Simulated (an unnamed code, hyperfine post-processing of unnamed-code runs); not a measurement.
# MoS2: muon and muonium states

Wanted: stable muon positions in MoS2, their energies and their couplings to electrons and nuclei. The muon is a hydrogen atom in the runs.

Main program and level: unnamed code; DFT, PBE, plane-wave PAW, PAW set soft_2, spin-polarised where the cell is neutral, scalar-relativistic.

The database entry behind the starting cell differs from later determinations by our own check (about 0.3 % long), so it need not match the best structure at ambient conditions.

### Step 1. Set-up

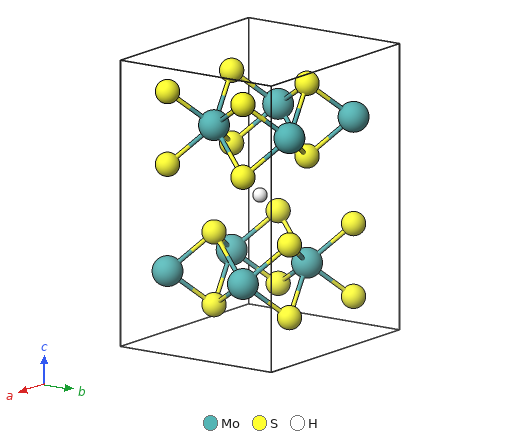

Start, viewed from a free direction; molybdenum teal, sulfur yellow, hydrogen white.

The cell holds 25 atoms: 8 Mo, 16 S and 1 H. Cell: a = 6.338 Å, b = 6.338 Å, c = 12.324 Å, α = 90.0°, β = 90.0°, γ = 120.0°. It derives from MoS2. Nearest the centre at fractional (0.011, 0.005, -0.002): H25 at 0.00 Å, S13 at 2.34 Å, S14 at 2.34 Å, S17 at 2.34 Å, S16 at 2.41 Å, S19 at 2.41 Å, S20 at 2.41 Å, Mo1 at 3.54 Å. The cell carries charge +1.

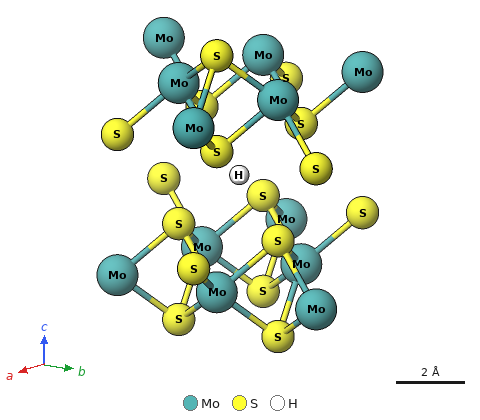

The atoms within 5 Å of the centre.

### Step 2. Start at (0.011, 0.005, -0.002), cell charge +1

The muon is put into a void, 2.34 Å from the nearest atom. The cell has one electron fewer, as for a bare positive muon.

Input file input.yaml:

```yaml
crystal:
  lattice:
    - [6.338, 0.0, 0.0]
    - [-3.169, 5.48886901, 0.0]
    - [0.0, 0.0, 12.324]
  atoms:
    - { symbol: Mo, position: [0.333333333, 0.166666667, 0.75] }
    - { symbol: Mo, position: [0.333333333, 0.666666667, 0.75] }
    - { symbol: Mo, position: [0.833333333, 0.166666667, 0.75] }
    - { symbol: Mo, position: [0.833333333, 0.666666667, 0.75] }
    - { symbol: Mo, position: [0.166666667, 0.333333333, 0.25] }
    - { symbol: Mo, position: [0.166666667, 0.833333333, 0.25] }
    - { symbol: Mo, position: [0.666666667, 0.333333333, 0.25] }
    - { symbol: Mo, position: [0.666666667, 0.833333333, 0.25] }
    - { symbol: S, position: [0.333333333, 0.166666667, 0.377] }
    - { symbol: S, position: [0.333333333, 0.666666667, 0.377] }
    - { symbol: S, position: [0.833333333, 0.166666667, 0.377] }
    - { symbol: S, position: [0.833333333, 0.666666667, 0.377] }
    - { symbol: S, position: [0.166666667, 0.333333333, 0.877] }
    - { symbol: S, position: [0.166666667, 0.833333333, 0.877] }
    - { symbol: S, position: [0.666666667, 0.333333333, 0.877] }
    - { symbol: S, position: [0.666666667, 0.833333333, 0.877] }
    - { symbol: S, position: [0.333333333, 0.166666667, 0.123] }
    - { symbol: S, position: [0.333333333, 0.666666667, 0.123] }
    - { symbol: S, position: [0.833333333, 0.166666667, 0.123] }
    - { symbol: S, position: [0.833333333, 0.666666667, 0.123] }
    - { symbol: S, position: [0.166666667, 0.333333333, 0.623] }
    - { symbol: S, position: [0.166666667, 0.833333333, 0.623] }
    - { symbol: S, position: [0.666666667, 0.333333333, 0.623] }
    - { symbol: S, position: [0.666666667, 0.833333333, 0.623] }
    - { symbol: H, position: [0.01062, 0.00547, -0.00162] }
total_charge: 1
kpoints:
  mp_grid: { grid: [2, 2, 1] }
scf:
  lower_state_search: "off"
  occupations: { method: fermi_dirac, width: 0.02 }
hamiltonian:
  xc: pbe
output:
  efg:
    contact_densities: true
    quadrupole_moments_barn: { Mo: -0.022, S: -0.0694 }
  forces: true
# [... lines on directions and stored grids left out ...]
relax:
  f_tol: 0.03
  max_steps: 35
```

On the command line:

```sh
dft run input.yaml --threads 2 --pin off --max-ram 5120MiB --backend cpu --events-out ev --progress --plain --runs-dir out
```

Numbers of over 12 decimals in the logs are rounded to 6 here.

The program printed:

```text
Mo: output.efg is read without spin–orbit coupling, which moves field gradients at and beside such atoms by some per cent and up to a factor of two; PAW files take it under magnetization.noncollinear and magnetization.spin_orbit
Engine: dft, aarch64-unknown-linux-gnu
Pseudopotentials: kind: paw
Pseudopotential: Mo, paw, valence charge 14, recommended cutoff 420 eV (normal), Mo.paw
Pseudopotential: S, paw, valence charge 6, recommended cutoff 420 eV (normal), S.paw
Pseudopotential: H, paw, valence charge 1, recommended cutoff 420 eV (normal), H.paw
Functional definition: PBE
  parameter kappa = 0.804
  parameter beta = 0.066725
  exchange = pbe_x(kappa = kappa, mu = beta*pi^2/3)
  correlation = pbe_c(beta = beta)
Crystal: 25 atoms, lattice volume = 428.733 Å³
Basis set: ecut = 420 eV, 8405 PW (Γ), exchange–correlation on 90×90×180 points (8 copies of the dense FFT grid, shifted against one another)
Bands: 129, of which v1, the nominal top of the filled ones, is band 104 counted from 1 (103 counted from 0)
Symmetry: 1 space group operations
Space group: P1 (ITA 1), of the structure as read, at distance tolerance 7.5e-5 Å
k-points: 4
Non-local potential: Mo, projectors of the file, l = 0: 3, l = 1: 2, l = 2: 2, l = 3: 1
Non-local potential: S, projectors of the file, l = 0: 2, l = 1: 2, l = 2: 2
Non-local potential: H, projectors of the file, l = 0: 2, l = 1: 1
PAW form: soft (Blöchl's): semilocal exchange-correlation on the pseudo side does not see the compensation charge
PAW one-centre angular grid: Mo, 590 points (default); XC on 64 Gauss nodes
PAW one-centre angular grid: S, 110 points (default); XC on 64 Gauss nodes
PAW one-centre angular grid: H, 110 points (default); XC on 64 Gauss nodes
Initial density: superposition of atomic densities (neutral atoms scaled as one to the charged cell's electrons: chi_scale 0, normalization atom), corrected by the library's trained network
Initial wavefunctions: pseudopotential atomic-orbital guess
Functional: x = pbe(κ = 0.804, μ = 0.219515), c = pbe(β = 0.066725)
SCF iter   1: F=—  HF=-54127.580248 eV  |F-HF|=—  |Δ(HF+E_count)|=         —  Δρ=1.88e-2  dr2=4.52e0  ethr=1.77e-3  ⟨swp⟩=6.0  Hψ=1905  notcnv=0  defer=6
preconditioner: auto → LDOS  [insulator: Δε(μ)=0.926 eV  Ē_g=7.581 eV  σ=0.020 eV  W_gap=0.67  n_scr=110 (ndim 8)  ℏωp=21.5 eV  f_vac=0.014  D(μ)=16.88/eV (n_scr^D=136)  ε∞_Penn≈9.1  β→1.0]
SCF iter   2: F=—  HF=-54127.693164 eV  |F-HF|=—  |Δ(HF+E_count)|=   1.13e-1  Δρ=2.05e-2  dr2=5.04e0  ethr=1.77e-3  ⟨swp⟩=2.8  Hψ=806  notcnv=0  defer=80
SCF iter   3: F=—  HF=-54127.081069 eV  |F-HF|=—  |Δ(HF+E_count)|=   6.12e-1  Δρ=6.47e-3  dr2=5.38e-1  ethr=1.77e-3  ⟨swp⟩=2.8  Hψ=660  notcnv=0  defer=80
[...]
Fermi energy:    11.365968 eV
[...]
--- Forces (eV/Å), atoms counted from 1 ---
  atom   1  Mo     0.00219264     0.00057203     0.00962649
  atom   2  Mo     0.00049482     0.00152303    -0.00246145
  atom   3  Mo    -0.00198574     0.00099890    -0.00033075
  atom   4  Mo     0.00228598    -0.00264151     0.00088563
  atom   5  Mo    -0.00141988    -0.00056159    -0.01322211
  atom   6  Mo    -0.00244673     0.00064428    -0.00853025
  atom   7  Mo     0.00050106     0.00183183    -0.00241099
  atom   8  Mo    -0.00210116     0.00097176    -0.01008942
[...]
atom  22  S      0.00070286    -0.00032662    -0.00056186
  atom  23  S      0.00325919     0.00157240    -0.00417859
  atom  24  S      0.00332187    -0.00050630     0.00447900
  atom  25  H      0.00938697    -0.00302133    -0.00895356
  max |Σ_I F_I| component: 3.77e-5 eV/Å
--- PAW observables at the nuclei: V_zz in 10²¹ V/m², potentials from the cell's mean, atoms counted from 1 ---
[...]
atom  24  S  V_zz =    -5.288253   η = 0.0020   by run symmetry: allowed   C_q = +8.8741 MHz
            electrostatic potential = -1637.038558 V   contact ρ = 19771.334032 e/Å³
  atom  25  H  V_zz =    +1.641868   η = 0.0019   by run symmetry: allowed
            electrostatic potential = -42.619972 V   contact ρ = 2.595114 e/Å³
--- Band table (eV) ---
  k-point 0: bands = [... 100 lower, 9.9618, 9.9633, 9.9758, 11.0332, 12.1287, 12.2338, 12.2340, 12.6270, ... 21 higher]
  k-point 1: bands = [... 100 lower, 9.8802, 9.8855, 10.1118, 10.1237, 11.7190, 11.9083, 11.9993, 12.0897, ... 21 higher]
  k-point 2: bands = [... 100 lower, 9.8805, 9.8861, 10.1132, 10.1226, 11.7182, 11.9085, 11.9995, 12.0902, ... 21 higher]
  k-point 3: bands = [... 100 lower, 9.8810, 9.8850, 10.1112, 10.1245, 11.7257, 11.9082, 12.0025, 12.0886, ... 21 higher]
--- Relaxed structure (15 steps of the walk, 15 accepted, 0 SCFs on fresh bases) ---
  F+E_penalty+E_count = -54128.38557866 eV   max|allowed force component| = 1.322e-2 eV/Å
  atoms:
    - { symbol: Mo, position: [0.319603, 0.159821, 0.748078] }
    - { symbol: Mo, position: [0.320229, 0.660136, 0.748720] }
    - { symbol: Mo, position: [0.819348, 0.159221, 0.748708] }
    - { symbol: Mo, position: [0.819317, 0.660200, 0.748665] }
    - { symbol: Mo, position: [0.151317, 0.330452, 0.249134] }
    - { symbol: Mo, position: [0.151327, 0.820447, 0.248978] }
    - { symbol: Mo, position: [0.661282, 0.330422, 0.248920] }
    - { symbol: Mo, position: [0.654727, 0.827074, 0.249884] }
    - { symbol: S, position: [0.321402, 0.160406, 0.373536] }
    - { symbol: S, position: [0.321055, 0.660398, 0.377000] }
    - { symbol: S, position: [0.821366, 0.160780, 0.376998] }
    - { symbol: S, position: [0.821545, 0.660150, 0.376989] }
    - { symbol: S, position: [0.153004, 0.326482, 0.874851] }
    - { symbol: S, position: [0.152895, 0.826437, 0.874790] }
    - { symbol: S, position: [0.653066, 0.326596, 0.874749] }
    - { symbol: S, position: [0.652970, 0.826508, 0.875188] }
[...]
- { symbol: S, position: [0.152764, 0.326720, 0.622067] }
    - { symbol: S, position: [0.152813, 0.826192, 0.622070] }
    - { symbol: S, position: [0.653236, 0.326642, 0.622094] }
    - { symbol: S, position: [0.652893, 0.826550, 0.621985] }
    - { symbol: H, position: [0.319174, 0.162053, 0.018458] }
[key lines of the parts left out:]
SCF converged after 3 iterations
Free energy (F): -54128.385579 eV
```

Elapsed: 2.3 min, on 2 threads of Arm Neoverse V1, shared host; peak memory 1 GiB.

The steps of the relaxation:

```csv
step,energy less that of the first step (eV),largest force component (eV/Å)
1,0.0000,0.4547
2,-0.0040,0.3073
3,-0.0859,0.3096
4,-0.1550,0.4578
5,-0.2575,0.5399
6,-0.4019,0.6349
7,-0.5883,0.8746
8,-0.7916,1.2433
9,-1.1255,1.0762
10,-1.1964,2.6075
11,-1.2862,0.4709
12,-1.3396,0.5173
13,-1.3671,0.1258
14,-1.3682,0.0133
15,-1.3682,0.0132
```

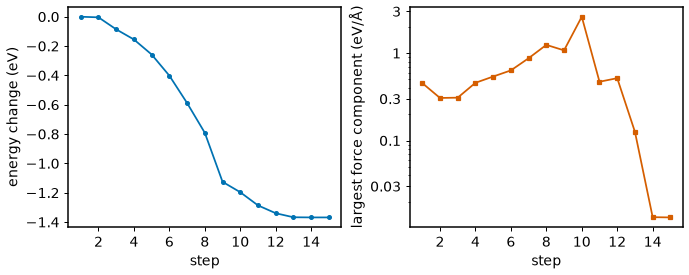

Energy and largest force along the relaxation.

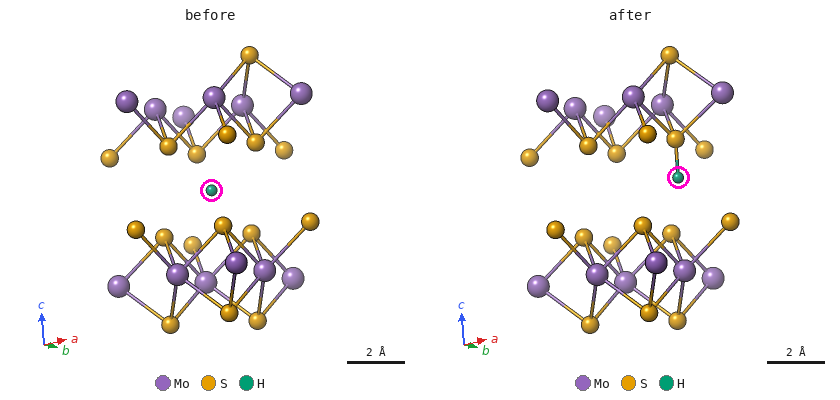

Before and after: the atoms that start within 5 Å of the centre. H25, which moves most, is ringed if it is among them.

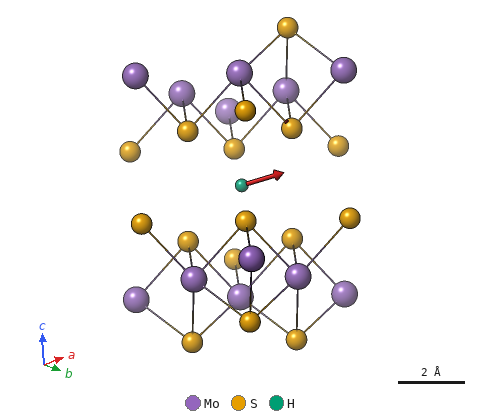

Displacements in the relaxation near the centre, scaled; the longest in the cell stands for 1.71 Å.

The atoms that moved most (Å):

| atom | dx | dy | dz | length |
| --- | --- | --- | --- | --- |
| H25 | 1.459 | 0.859 | 0.247 | 1.712 |
| S17 | -0.059 | -0.033 | 0.092 | 0.114 |
| Mo6 | -0.056 | -0.071 | -0.013 | 0.091 |
| Mo5 | -0.088 | -0.016 | -0.011 | 0.090 |
| S14 | -0.065 | -0.038 | -0.027 | 0.080 |
| S15 | -0.065 | -0.037 | -0.028 | 0.080 |
| S13 | -0.065 | -0.038 | -0.026 | 0.080 |
| Mo1 | -0.065 | -0.038 | -0.024 | 0.079 |

The relaxed structure:

```
Mo S H
1.0
     6.33800    0.00000    0.00000
    -3.16900    5.48887    0.00000
     0.00000    0.00000   12.32400
Mo S H
8 16 1
Cartesian
  1.5192 0.8772 9.2193
  -0.0624 3.6234 9.2272
  4.6885 0.8739 9.2271
  3.1007 3.6238 9.2265
  -0.0882 1.8138 3.0703
  -1.6409 4.5033 3.0684
  3.1441 1.8136 3.0677
  1.5287 4.5397 3.0796
  1.5287 0.8804 4.6035
  -0.0580 3.6248 4.6461
  4.6963 0.8825 4.6461
  3.1149 3.6235 4.6460
  -0.0649 1.7920 10.7817
  -1.6499 4.5362 10.7809
  3.1041 1.7926 10.7804
  1.5193 4.5366 10.7858
  1.5257 0.8814 1.6080
  -0.0487 3.6286 1.5041
  4.6982 0.8723 1.5038
  3.1060 3.6293 1.5031
  -0.0672 1.7933 7.6664
  -1.6497 4.5349 7.6664
  3.1051 1.7929 7.6667
  1.5187 4.5368 7.6653
  1.5094 0.8895 0.2275
```

Nearest to the muon at the end: S 1.38 Å, S 2.53 Å, S 2.55 Å, S 2.56 Å, Mo 3.33 Å, Mo 3.39 Å. The second moment of the nuclear dipoles gives a zero-field width Δ of 0.016 μs⁻¹, carried by rare isotopes, so the decay isn't the Gaussian Kubo-Toyabe form.

### Step 3. Start at (0.362, 0.185, 0.496), cell charge +1

The muon is put 1.48 Å from its nearest atom, a rough guess at a bonding site. The cell has one electron fewer, as for a bare positive muon.

input.yaml, as its differences from that of step 2:

```diff
@@ -30,3 +30,3 @@
     - { symbol: S, position: [0.666666667, 0.833333333, 0.623] }
-    - { symbol: H, position: [0.01062, 0.00547, -0.00162] }
+    - { symbol: H, position: [0.36214, 0.18452, 0.49617] }
 total_charge: 1
@@ -44,3 +44,2 @@
   forces: true
-# [... lines on directions and stored grids left out ...]
 relax:
```

The program printed:

```text
[...]
Crystal: 25 atoms, lattice volume = 428.733 Å³
Basis set: ecut = 420 eV, 8405 PW (Γ), exchange–correlation on 90×90×180 points (8 copies of the dense FFT grid, shifted against one another)
Bands: 129, of which v1, the nominal top of the filled ones, is band 104 counted from 1 (103 counted from 0)
Symmetry: 1 space group operations
[...]
k-points: 4
[...]
SCF iter   1: F=—  HF=-54128.791067 eV  |F-HF|=—  |Δ(HF+E_count)|=         —  Δρ=1.85e-2  dr2=4.22e0  ethr=1.77e-3  ⟨swp⟩=6.5  Hψ=2055  notcnv=0
[...]
SCF iter   9: F=-54128.229024 eV  HF=-54128.229036 eV  |F-HF|=1.19e-5  |Δ(HF+E_count)|=   2.53e-6  Δρ=4.19e-5  dr2=1.73e-5  ethr=1.08e-8  ⟨swp⟩=3.0  Hψ=1604  notcnv=0
SCF 1 converged in 9 iterations: F = -54128.229024 eV  dr2 = 1.73e-5
[...]
- { symbol: Mo, position: [0.833138, 0.166530, 0.750914] }
    - { symbol: Mo, position: [0.833131, 0.667469, 0.750903] }
    - { symbol: Mo, position: [0.165250, 0.337539, 0.251003] }
    - { symbol: Mo, position: [0.165247, 0.827549, 0.250969] }
    - { symbol: Mo, position: [0.675216, 0.337530, 0.250876] }
    - { symbol: Mo, position: [0.668519, 0.834188, 0.250044] }
    - { symbol: S, position: [0.335532, 0.167615, 0.369539] }
    - { symbol: S, position: [0.336680, 0.668291, 0.377938] }
    - { symbol: S, position: [0.834394, 0.166038, 0.377903] }
    - { symbol: S, position: [0.834414, 0.668238, 0.377897] }
    - { symbol: S, position: [0.166621, 0.333934, 0.877544] }
    - { symbol: S, position: [0.166618, 0.833547, 0.877533] }
    - { symbol: S, position: [0.667033, 0.333951, 0.877501] }
    - { symbol: S, position: [0.666799, 0.833819, 0.877603] }
[...]
- { symbol: S, position: [0.166690, 0.333921, 0.624811] }
    - { symbol: S, position: [0.166719, 0.833666, 0.624808] }
    - { symbol: S, position: [0.666814, 0.333828, 0.624789] }
    - { symbol: S, position: [0.666747, 0.833810, 0.624438] }
    - { symbol: H, position: [0.338384, 0.168388, 0.481598] }
[key lines of the parts left out:]
SCF converged after 10 iterations
Free energy (F): -54128.385720 eV
Fermi energy:    11.365610 eV
```

Elapsed: 84 s, on 2 threads; peak memory 0.99 GiB; 2.7 min of CPU time.

Relaxation path:

```
step  energy less that of the first step (eV)  largest force component (eV/Å)
   1                                   0.0000                          1.1730
   2                                  -0.0321                          0.9601
   3                                  -0.1492                          0.1975
   4                                  -0.1099                          0.2668
   5                                  -0.1538                          0.0214
   6                                  -0.1543                          0.0324
   7                                  -0.1556                          0.0360
   8                                  -0.1557                          0.0643
   9                                  -0.1562                          0.1166
  10                                  -0.1536                          0.3167
  11                                  -0.1567                          0.0068
```

Relaxation steps 4, 10 were tried and not accepted.

The atoms that moved most (Å):

```csv
atom,dx,dy,dz,length
H25,-0.099,-0.089,-0.180,0.224
S9,0.011,0.005,-0.092,0.093
Mo7,0.041,0.023,0.011,0.048
S17,0.009,0.005,0.042,0.043
Mo6,0.009,-0.032,0.012,0.035
Mo5,-0.022,0.023,0.012,0.034
S21,-0.002,0.003,0.022,0.023
S22,-0.001,0.002,0.022,0.022
```

The relaxed structure:

```
Mo S H
1.0
     6.33800    0.00000    0.00000
    -3.16900    5.48887    0.00000
     0.00000    0.00000   12.32400
Mo S H
8 16 1
Direct
  0.33337 0.16713 0.75147
  0.33401 0.66743 0.75094
  0.83314 0.16653 0.75091
  0.83313 0.66747 0.75090
  0.16525 0.33754 0.25100
  0.16525 0.82755 0.25097
  0.67522 0.33753 0.25088
  0.66852 0.83419 0.25004
  0.33553 0.16762 0.36954
  0.33668 0.66829 0.37794
  0.83439 0.16604 0.37790
  0.83441 0.66824 0.37790
  0.16662 0.33393 0.87754
  0.16662 0.83355 0.87753
  0.66703 0.33395 0.87750
  0.66680 0.83382 0.87760
  0.33516 0.16751 0.12641
  0.33470 0.66725 0.12293
  0.83550 0.16798 0.12291
  0.83546 0.66736 0.12290
  0.16669 0.33392 0.62481
  0.16672 0.83367 0.62481
  0.66681 0.33383 0.62479
  0.66675 0.83381 0.62444
  0.33838 0.16839 0.48160
```

Nearest to the muon at the end: S 1.38 Å, S 2.52 Å, S 2.55 Å, S 2.56 Å, Mo 3.33 Å, Mo 3.39 Å. The second moment of the nuclear dipoles gives a zero-field width Δ of 0.016 μs⁻¹, carried by rare isotopes, so the decay isn't the Gaussian Kubo-Toyabe form.

### Step 4. The sites together

```
start  cell charge  energy above the lowest of this charge (eV)  nearest atoms (Å)  A_iso (MHz)  Δ (μs⁻¹)
    1           +1                                         0.00     S 1.38, S 2.53            -     0.016
    2           +1                                         0.00     S 1.38, S 2.52            -     0.016
```

### Step 5. Outcome

```
lowest site found, positive muon : S 1.38, S 2.52 Å; Δ 0.016 μs⁻¹
```

What this shows: The positive muon binds to one S at 1.38 Å. In zero field the polarisation of the positive muon would relax on a scale of 1/Δ = 62 μs. Two starts end with the same nearest neighbours, probably on sites alike in the crystal; the cell's shape and the force tolerance can still part their energies a little. Only a few starting points were tried, so a lower site may exist. The muon is held at rest: its zero-point motion, several tenths of an eV, can reorder sites and changes contact couplings. A charged cell sits in a uniform background, and the muon's images lie only 6.3 Å apart, which can shift site energies by tenths of an eV. Semilocal functionals tend to spread the electron of a neutral centre too far.

[Logs are printed without paths, hosts, clocks, repeated set-up lines and the standing remarks that a program may print on its own settings, such as how far it seeks lower states.]

[Hosts, paths, dates, database ids (printed as entryN), source tags and the programs' standing remarks are cut or masked in the printed files.]
